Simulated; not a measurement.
# Rh: vibrational heat capacity

Rhodium (Rh) in the cubic space group Fm3̄m, with a = 3.758 Å. The phonons behind the curve were computed with LDA by density-functional perturbation theory on 4 × 4 × 4 wavevectors (a plane-wave cutoff of 1088 eV and 16 × 16 × 16 k-points).

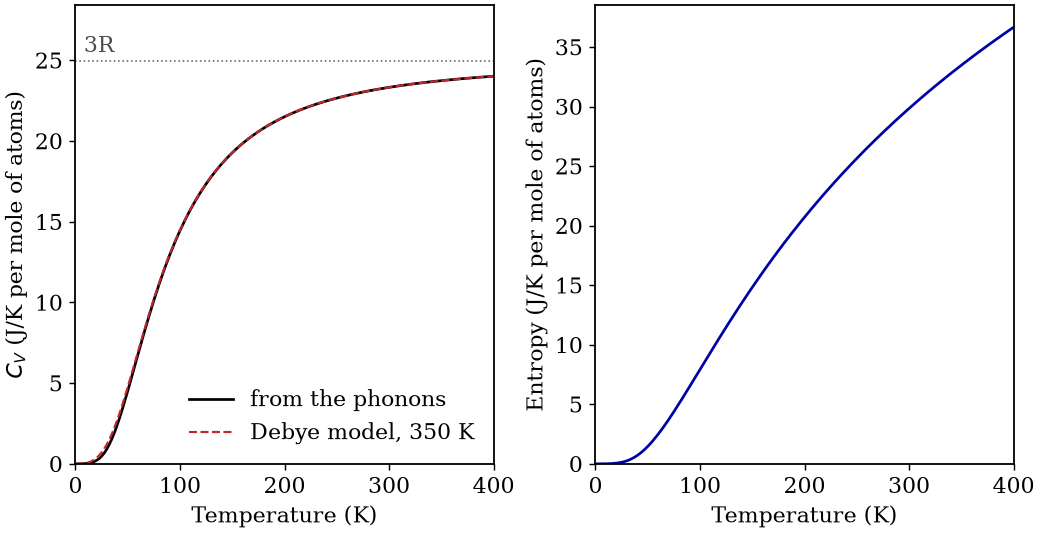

At 300 K the heat capacity is 23.3 J/K per mole of atoms, 94 % of the classical 3R = 24.9. It passes half of the classical value at 87 K. The highest phonon frequency is 256 cm⁻¹, which corresponds to 369 K: far below that temperature the stiffest modes are hardly excited. The dashed line is a Debye model with 350 K, taken from the second moment of the spectrum. It departs most near 35 K, where it is 0.3 J/K higher than the sum over the computed modes. The vibrational entropy at 300 K is 29.8 J/K per mole of atoms. All of this is harmonic, at constant volume.

The run (DFPT phonons, LDA, Rh, 1 atom, k-mesh 16×16×16, cutoff 1088.5 eV, q-mesh 4×4×4) took 2.4 min on 8 threads of Arm Neoverse N1, shared host.
